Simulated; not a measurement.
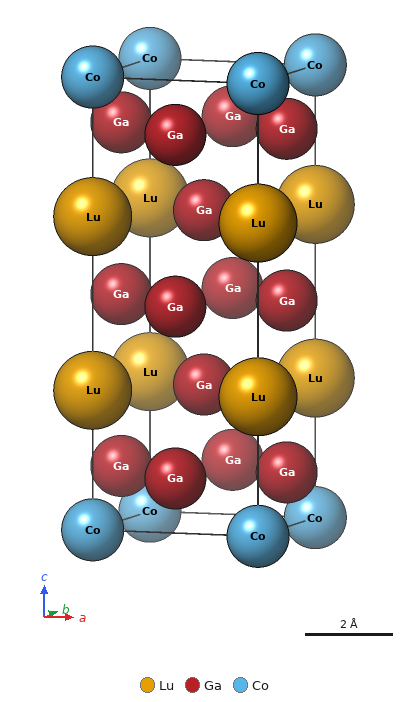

Fig. 1: The input geometry (spheres-only view of the cell of the calculation, seen slightly off an axis).

**Lu2Ga8Co: geometry relaxation (part 1 of 2)**

System: Lu2Ga8Co (11 atoms in the cell).
Method: DFT, PBE, plane waves, PAW, no spin polarisation.

The structure derives from a Materials Project entry.

**The input**
```yaml
crystal:
  lattice:
    - [4.0396776545, 0.0, 0.0]
    - [0.0, 4.0396776545, 0.0]
    - [0.0, 0.0, 10.5190403548]
  atoms:
    - { symbol: Lu, position: [0.0, 0.0, 0.6918352338] }
    - { symbol: Lu, position: [0.0, 0.0, 0.3081647662] }
    - { symbol: Ga, position: [0.5, 0.0, 0.8794682787] }
    - { symbol: Ga, position: [0.0, 0.5, 0.8794682787] }
    - { symbol: Ga, position: [0.5, 0.0, 0.1205317213] }
    - { symbol: Ga, position: [0.0, 0.5, 0.1205317213] }
    - { symbol: Ga, position: [0.5, 0.0, 0.5] }
    - { symbol: Ga, position: [0.0, 0.5, 0.5] }
    - { symbol: Ga, position: [0.5, 0.5, 0.6925075933] }
    - { symbol: Ga, position: [0.5, 0.5, 0.3074924067] }
    - { symbol: Co, position: [0.0, 0.0, 0.0] }
basis:
  ecutwfc: 420
kpoints:
  mp_grid: { grid: [4, 4, 2] }
hamiltonian:
  xc: pbe
scf:
  occupations: { method: fermi_dirac, width: 0.15 }
output:
  forces: true
  stress: true
  eigenvalues: true
  write_density: true
  write_potential: true
  elf: true
  volumetric_format: npy
relax:
  adjacent_minimum: "off"
  f_tol: 0.01
  max_steps: 30
  cell: { stress_tol: 0.1, fix: [volume] }
```

Hardware: 2 threads of Intel Xeon (Sapphire Rapids), 64 GiB of memory available, shared host.

Command:
```bash
dft run input.yaml --threads 2 --pin off --max-ram 5120MiB --backend cpu --events-out ev --progress --plain --runs-dir out
```

**Log**
```
band count auto-derived: 105 (N_el = 171.0; filled up to band 86; 103 by the electrons, moments and atoms)
Engine: dft, x86_64-unknown-linux-gnu
Pseudopotentials: kind: paw
Pseudopotential: Lu, paw, valence charge 25, recommended cutoff 420 eV (normal), Lu.paw
Pseudopotential: Ga, paw, valence charge 13, recommended cutoff 420 eV (normal), Ga.paw
Pseudopotential: Co, paw, valence charge 17, recommended cutoff 420 eV (normal), Co.paw
Functional definition: PBE
  parameter kappa = 0.804
  parameter beta = 0.06672455060314922
  exchange = pbe_x(kappa = kappa, mu = beta*pi^2/3)
  correlation = pbe_c(beta = beta)
Crystal: 11 atoms, lattice volume = 171.660 Å³
Basis set: ecut = 420 eV, 3339 PW (Γ), exchange–correlation on 60×60×144 points (8 copies of the dense FFT grid, shifted against one another)
Bands: 105, of which v1, the nominal top of the filled ones, is band 86 counted from 1 (85 counted from 0)
Symmetry: 16 space group operations
Space group: P4/mmm (ITA 123), of the structure as read, at distance tolerance 5.6e-5 Å
k-points: 12 of 32
Non-local potential: Lu, projectors of the file, l = 0: 3, l = 1: 2, l = 2: 2, l = 3: 3
Non-local potential: Ga, projectors of the file, l = 0: 2, l = 1: 2, l = 2: 3, l = 3: 1
Non-local potential: Co, projectors of the file, l = 0: 3, l = 1: 2, l = 2: 3, l = 3: 1
PAW form: soft (Blöchl's): semilocal exchange-correlation on the pseudo side does not see the compensation charge
PAW one-centre angular grid: Lu, 590 points (default); XC on 64 Gauss nodes
PAW one-centre angular grid: Ga, 590 points (default); XC on 64 Gauss nodes
PAW one-centre angular grid: Co, 590 points (default); XC on 64 Gauss nodes
Initial density: superposition of atomic densities (neutral atoms: chi_scale 0, normalization atom), corrected by the library's trained network
Initial wavefunctions: pseudopotential atomic-orbital guess
Functional: x = pbe(κ = 0.804, μ = 0.2195149727645171), c = pbe(β = 0.06672455060314922)
SCF iter   1: F=—  HF=-64859.336798 eV  |F-HF|=—  |Δ(HF+E_count)|=         —  Δρ=8.52e-3  dr2=2.21e-1  ethr=1.77e-3  ⟨swp⟩=6.4  Hψ=5569  notcnv=0  defer=7
preconditioner: auto → Kerker (q_TF=auto, 2.727 Å⁻¹)  [metal: Δε(μ)=0.020 eV  Ē_g=15.271 eV  σ=0.150 eV  W_gap=0.03  n_scr=56 (ndim 8)  ℏωp=35.7 eV  f_vac=0.005  D(μ)=4.08/eV (n_scr^D=26)]
SCF iter   2: F=—  HF=-64859.326481 eV  |F-HF|=—  |Δ(HF+E_count)|=   1.03e-2  Δρ=3.84e-3  dr2=7.95e-2  ethr=1.29e-4  ⟨swp⟩=2.0  Hψ=2338  notcnv=0  defer=6
SCF iter   3: F=—  HF=-64859.323530 eV  |F-HF|=—  |Δ(HF+E_count)|=   2.95e-3  Δρ=1.38e-3  dr2=1.31e-2  ethr=4.65e-5  ⟨swp⟩=2.0  Hψ=1533  notcnv=0  defer=6
SCF iter   4: F=—  HF=-64859.320318 eV  |F-HF|=—  |Δ(HF+E_count)|=   3.21e-3  Δρ=8.18e-4  dr2=3.59e-3  ethr=7.69e-6  ⟨swp⟩=2.8  Hψ=2211  notcnv=0  defer=6
SCF iter   5: F=—  HF=-64859.319756 eV  |F-HF|=—  |Δ(HF+E_count)|=   5.61e-4  Δρ=2.37e-4  dr2=3.51e-4  ethr=2.10e-6  ⟨swp⟩=2.0  Hψ=1764  notcnv=0  defer=6
SCF iter   6: F=—  HF=-64859.319727 eV  |F-HF|=—  |Δ(HF+E_count)|=   2.92e-5  Δρ=1.44e-4  dr2=8.23e-5  ethr=2.05e-7  ⟨swp⟩=2.0  Hψ=2246  notcnv=0  defer=6
SCF iter   7: F=—  HF=-64859.319658 eV  |F-HF|=—  |Δ(HF+E_count)|=   6.85e-5  Δρ=5.52e-5  dr2=1.69e-5  ethr=4.81e-8  ⟨swp⟩=2.0  Hψ=2130  notcnv=0  defer=6
SCF iter   8: F=—  HF=-64859.319658 eV  |F-HF|=—  |Δ(HF+E_count)|=   2.67e-7  Δρ=4.49e-5  dr2=7.27e-6  ethr=9.87e-9  ⟨swp⟩=2.5  Hψ=2332  notcnv=0  defer=6
SCF iter   9: F=—  HF=-64859.319657 eV  |F-HF|=—  |Δ(HF+E_count)|=   1.29e-6  Δρ=2.11e-5  dr2=8.01e-7  ethr=4.25e-9  ⟨swp⟩=2.0  Hψ=2178  notcnv=0  defer=6
SCF iter  10: F=—  HF=-64859.319657 eV  |F-HF|=—  |Δ(HF+E_count)|=   7.01e-8  Δρ=7.24e-6  dr2=1.88e-7  ethr=4.69e-10  ⟨swp⟩=2.4  Hψ=2290  notcnv=0  defer=6
SCF iter  11: F=-64859.319657 eV  HF=-64859.319657 eV  |F-HF|=7.62e-8  |Δ(HF+E_count)|=   1.69e-8  Δρ=4.82e-6  dr2=4.53e-8  ethr=5.85e-11  ⟨swp⟩=17.8  Hψ=13037  notcnv=0
SCF 1 converged in 11 iterations: F = -64859.319657 eV  dr2 = 4.53e-8
  greatest PAW one-centre occupation: 1.000 electrons in one spin orbital (limit 2), on the Co atom at site 10 (counted from 0), in its partial waves of l = 1
relax step   1: F+E_penalty+E_count = -64859.31965672 eV  Δ(F+E_penalty+E_count) = +0.000e0 eV  max|allowed force component| = 8.824e-2 eV/Å  Δτ_max = 0.0000 Å  P = +13.142 GPa  Ω = 171.660 Å³  fix = [volume]  reactions: volume +13.142 GPa  (11 SCF iters, dr2 threshold 1.00e-7 eV, accepted)
Initial density: handed on by an earlier stage of this run
Initial wavefunctions: those handed on with the density
iter 1 solved again at ethr=3.78e-5 eV; its pass at ethr=3.10e-3 eV (dr2=6.47e-2 eV) is discarded
SCF iter   1: F=—  HF=-64859.326042 eV  |F-HF|=—  |Δ(HF+E_count)|=         —  Δρ=2.47e-3  dr2=6.41e-2  ethr=3.78e-5  ⟨swp⟩=1.8  Hψ=4437  notcnv=0
preconditioner: auto → Kerker (q_TF=auto, 2.727 Å⁻¹)  [metal: Δε(μ)=0.017 eV  Ē_g=15.271 eV  σ=0.150 eV  W_gap=0.03  n_scr=56 (ndim 8)  ℏωp=35.7 eV  f_vac=0.005  D(μ)=4.20/eV (n_scr^D=26)]
SCF iter   2: F=—  HF=-64859.323554 eV  |F-HF|=—  |Δ(HF+E_count)|=   2.49e-3  Δρ=1.37e-3  dr2=3.15e-2  ethr=3.75e-5  ⟨swp⟩=1.3  Hψ=1300  notcnv=0
SCF iter   3: F=—  HF=-64859.321025 eV  |F-HF|=—  |Δ(HF+E_count)|=   2.53e-3  Δρ=5.92e-4  dr2=2.08e-3  ethr=1.84e-5  ⟨swp⟩=1.9  Hψ=1991  notcnv=0
SCF iter   4: F=—  HF=-64859.320906 eV  |F-HF|=—  |Δ(HF+E_count)|=   1.19e-4  Δρ=2.41e-4  dr2=1.49e-4  ethr=1.22e-6  ⟨swp⟩=2.0  Hψ=1956  notcnv=0
SCF iter   5: F=—  HF=-64859.320805 eV  |F-HF|=—  |Δ(HF+E_count)|=   1.01e-4  Δρ=1.62e-4  dr2=5.23e-5  ethr=8.70e-8  ⟨swp⟩=3.0  Hψ=2885  notcnv=0
SCF iter   6: F=—  HF=-64859.320788 eV  |F-HF|=—  |Δ(HF+E_count)|=   1.66e-5  Δρ=9.11e-5  dr2=1.99e-5  ethr=3.06e-8  ⟨swp⟩=3.0  Hψ=2494  notcnv=0
SCF iter   7: F=—  HF=-64859.320789 eV  |F-HF|=—  |Δ(HF+E_count)|=   2.97e-7  Δρ=4.86e-5  dr2=9.18e-6  ethr=1.16e-8  ⟨swp⟩=3.0  Hψ=2589  notcnv=0
SCF iter   8: F=—  HF=-64859.320786 eV  |F-HF|=—  |Δ(HF+E_count)|=   2.46e-6  Δρ=2.00e-5  dr2=1.47e-6  ethr=5.37e-9  ⟨swp⟩=2.0  Hψ=2216  notcnv=0
SCF iter   9: F=-64859.320786 eV  HF=-64859.320786 eV  |F-HF|=1.78e-7  |Δ(HF+E_count)|=   3.26e-8  Δρ=8.82e-6  dr2=2.82e-7  ethr=2.85e-10  ⟨swp⟩=14.9  Hψ=14477  notcnv=0
SCF 2 converged in 9 iterations: F = -64859.320786 eV  dr2 = 2.82e-7
relax step   2: F+E_penalty+E_count = -64859.32078598 eV  Δ(F+E_penalty+E_count) = -1.129e-3 eV  max|allowed force component| = 8.866e-2 eV/Å  Δτ_max = 0.0156 Å  P = +13.035 GPa  Ω = 171.660 Å³  energy of the carried Pulay correction = -1.402e-17 eV  fix = [volume]  reactions: volume +13.035 GPa  (9 SCF iters, dr2 threshold 4.87e-7 eV, accepted)
iter 1 solved again at ethr=5.94e-6 eV; its pass at ethr=3.10e-3 eV (dr2=1.02e-2 eV) is discarded
SCF iter   1: F=—  HF=-64859.322577 eV  |F-HF|=—  |Δ(HF+E_count)|=         —  Δρ=8.15e-4  dr2=9.99e-3  ethr=5.94e-6  ⟨swp⟩=1.8  Hψ=4201  notcnv=0
preconditioner: auto → Kerker (q_TF=auto, 2.727 Å⁻¹)  [metal: Δε(μ)=0.027 eV  Ē_g=15.268 eV  σ=0.150 eV  W_gap=0.05  n_scr=56 (ndim 8)  ℏωp=35.7 eV  f_vac=0.005  D(μ)=4.18/eV (n_scr^D=26)]
SCF iter   2: F=—  HF=-64859.322151 eV  |F-HF|=—  |Δ(HF+E_count)|=   4.26e-4  Δρ=4.96e-4  dr2=5.16e-3  ethr=5.84e-6  ⟨swp⟩=1.2  Hψ=1273  notcnv=0
SCF iter   3: F=—  HF=-64859.321667 eV  |F-HF|=—  |Δ(HF+E_count)|=   4.84e-4  Δρ=2.86e-4  dr2=3.23e-4  ethr=3.02e-6  ⟨swp⟩=2.0  Hψ=2129  notcnv=0
SCF iter   4: F=—  HF=-64859.321592 eV  |F-HF|=—  |Δ(HF+E_count)|=   7.52e-5  Δρ=1.37e-4  dr2=4.15e-5  ethr=1.89e-7  ⟨swp⟩=2.0  Hψ=2179  notcnv=0
SCF iter   5: F=—  HF=-64859.321590 eV  |F-HF|=—  |Δ(HF+E_count)|=   2.53e-6  Δρ=1.07e-4  dr2=2.51e-5  ethr=2.43e-8  ⟨swp⟩=3.0  Hψ=3009  notcnv=0
SCF iter   6: F=—  HF=-64859.321573 eV  |F-HF|=—  |Δ(HF+E_count)|=   1.70e-5  Δρ=3.67e-5  dr2=4.66e-6  ethr=1.47e-8  ⟨swp⟩=3.0  Hψ=2509  notcnv=0
SCF iter   7: F=—  HF=-64859.321573 eV  |F-HF|=—  |Δ(HF+E_count)|=   3.65e-8  Δρ=2.08e-5  dr2=2.04e-6  ethr=2.72e-9  ⟨swp⟩=2.1  Hψ=2191  notcnv=0
SCF iter   8: F=-64859.321572 eV  HF=-64859.321572 eV  |F-HF|=9.26e-8  |Δ(HF+E_count)|=   2.46e-7  Δρ=8.11e-6  dr2=2.21e-7  ethr=2.87e-10  ⟨swp⟩=12.9  Hψ=13443  notcnv=0
SCF 3 converged in 8 iterations: F = -64859.321572 eV  dr2 = 2.21e-7
relax step   3: F+E_penalty+E_count = -64859.32157218 eV  Δ(F+E_penalty+E_count) = -7.862e-4 eV  max|allowed force component| = 3.309e-3 eV/Å  Δτ_max = 0.0065 Å  P = +13.038 GPa  Ω = 171.660 Å³  energy of the carried Pulay correction = +2.271e-15 eV  fix = [volume]  reactions: volume +13.038 GPa  (8 SCF iters, dr2 threshold 4.91e-7 eV, accepted)
Basis set: ecut = 420 eV, 3339 PW (Γ), exchange–correlation on 54×54×144 points (8 copies of the dense FFT grid, shifted against one another)
Initial wavefunctions: pseudopotential atomic-orbital guess (no wavefunctions were taken with the density)
iter 1 solved again at ethr=6.02e-9 eV; its pass at ethr=3.10e-3 eV (dr2=1.03e-5 eV) is discarded
SCF iter   1: F=—  HF=-64859.321684 eV  |F-HF|=—  |Δ(HF+E_count)|=         —  Δρ=8.23e-6  dr2=2.18e-7  ethr=6.02e-9  ⟨swp⟩=5.9  Hψ=11576  notcnv=0
preconditioner: auto → Kerker (q_TF=auto, 2.727 Å⁻¹)  [metal: Δε(μ)=0.034 eV  Ē_g=15.268 eV  σ=0.150 eV  W_gap=0.06  n_scr=56 (ndim 8)  ℏωp=35.7 eV  f_vac=0.005  D(μ)=4.18/eV (n_scr^D=26)]
SCF iter   2: F=—  HF=-64859.321579 eV  |F-HF|=—  |Δ(HF+E_count)|=   1.05e-4  Δρ=6.40e-6  dr2=1.36e-7  ethr=1.28e-10  ⟨swp⟩=2.2  Hψ=2302  notcnv=0
SCF iter   3: F=—  HF=-64859.321579 eV  |F-HF|=—  |Δ(HF+E_count)|=   1.17e-8  Δρ=3.02e-6  dr2=2.48e-8  ethr=7.93e-11  ⟨swp⟩=2.2  Hψ=2239  notcnv=0
SCF iter   4: F=—  HF=-64859.321579 eV  |F-HF|=—  |Δ(HF+E_count)|=   3.28e-9  Δρ=1.86e-6  dr2=1.57e-8  ethr=1.45e-11  ⟨swp⟩=2.9  Hψ=2628  notcnv=0
SCF iter   5: F=—  HF=-64859.321579 eV  |F-HF|=—  |Δ(HF+E_count)|=   1.57e-9  Δρ=1.34e-6  dr2=7.34e-9  ethr=9.19e-12  ⟨swp⟩=2.9  Hψ=2280  notcnv=0
SCF iter   6: F=—  HF=-64859.321579 eV  |F-HF|=—  |Δ(HF+E_count)|=   1.68e-9  Δρ=1.21e-6  dr2=3.48e-9  ethr=4.29e-12  ⟨swp⟩=2.7  Hψ=2282  notcnv=0
SCF iter   7: F=—  HF=-64859.321579 eV  |F-HF|=—  |Δ(HF+E_count)|=  4.87e-10  Δρ=4.52e-7  dr2=9.15e-10  ethr=2.03e-12  ⟨swp⟩=2.1  Hψ=2052  notcnv=0
SCF iter   8: F=-64859.321579 eV  HF=-64859.321579 eV  |F-HF|=9.46e-11  |Δ(HF+E_count)|=    0.00e0  Δρ=2.20e-7  dr2=6.36e-11  ethr=1.00e-12  ⟨swp⟩=10.1  Hψ=9375  notcnv=0
SCF 4 converged in 8 iterations: F = -64859.321579 eV  dr2 = 6.36e-11
relax step   4: F+E_penalty+E_count = -64859.32157913 eV  Δ(F+E_penalty+E_count) = -6.949e-6 eV  max|allowed force component| = 3.331e-3 eV/Å  Δτ_max = 0.0000 Å  P = +13.038 GPa  Ω = 171.660 Å³  fix = [volume]  reactions: volume +13.038 GPa  stress off target by 2.93e-3 GPa on what of the cell is left free  SCF on the basis re-selected at this cell (its energy is not comparable with the rows above)  (8 SCF iters)
```

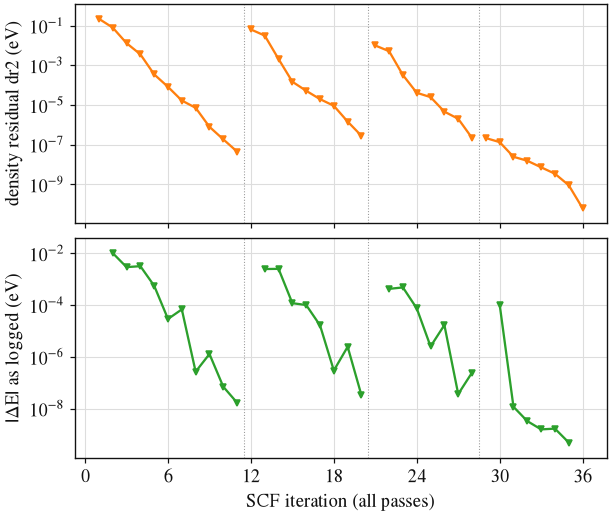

Fig. 2: Convergence of the self-consistent field: density residual dr2 and size of the energy change against the SCF iteration. The dotted lines part the SCF passes of the relaxation: geometry steps, rejected trials and re-solves on a re-selected basis. The passes take 11, 9, 8 and 8 iterations.

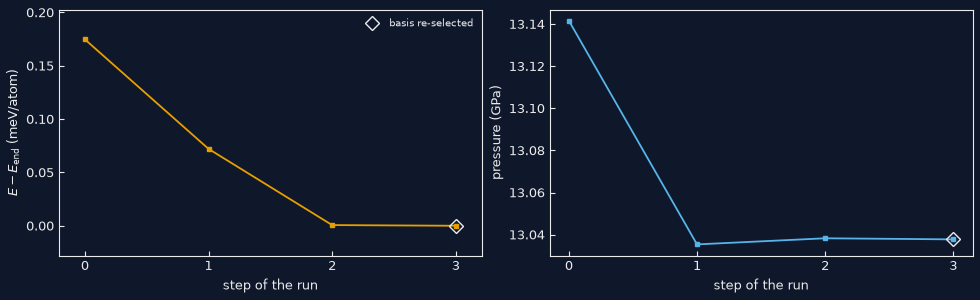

Fig. 3: Progress of the relaxation, step by step (the first geometry is step 0 here and step 1 in the log). The largest moves relative to the cell, 0.009 Å, are those of Lu1 and Lu2. By element the largest moves are Lu 0.009 Å, Ga 0.007 Å. Co stays in place. Among the contacts that change: Ga3–Ga5 2.536 → 2.551 Å, Lu1–Ga7 2.855 → 2.849 Å. The space group stays P4/mmm (No. 123). After 2 geometry steps the energy has fallen by 0.2 meV per atom. Largest force component: 0.088 eV/Å at the start, 0.0033 eV/Å at the end. Pressure: 13.14 GPa at the start and 13.04 GPa at the end. A last SCF at the same geometry on a re-selected plane-wave basis shifts the energy by next to nothing (0.0 meV per atom). (Atoms are counted from 1 in the order of the input.)

```
basis re-selected at this cell: Δ(F+E_penalty+E_count) = -6.949e-6 eV, ΔP = -0.001 GPa vs the last step (what re-selecting the basis moved, of the pressure what is left beyond the Pulay correction that the steps carried, after the strain that the cell walked since its last selection, with what the two solves' SCF thresholds leave and, on support functions, any second-order correction that the steps lacked; it is no measure of the basis error at this ecutwfc). The dense FFT grid was sized anew with the basis: this SCF ran on 27×27×72 points, the steps before it on 30×30×72, so part of this shift can come from that change (see relax.cell in the input reference). This SCF's stress stands 2.93e-3 GPa from its target on what of the cell is left free (relax.cell.stress_tol is 1.00e-1 GPa) and its largest allowed force component is 3.33e-3 eV/Å (relax.f_tol is 1.00e-2 eV/Å): within both
SCF converged after 8 iterations
Free energy (F): -64859.321579 eV
Harris-Foulkes:  -64859.321579 eV  (|F-HF|=9.46e-11)
Internal energy: -64859.014809 eV  (E = F + TS)
E sigma→0 (E₀):  -64859.168194 eV
Entropy (-TS):   -0.306770 eV (-27.888 meV/atom)
Fermi energy:    15.033627 eV
```

Run time: the PBE fixed-volume relaxation behind this (11 atoms in its input) took 34 s of wall time on 2 threads of Intel Xeon Platinum 8488C (Sapphire Rapids). The machine was shared, so the time is rough. The program was a development build.
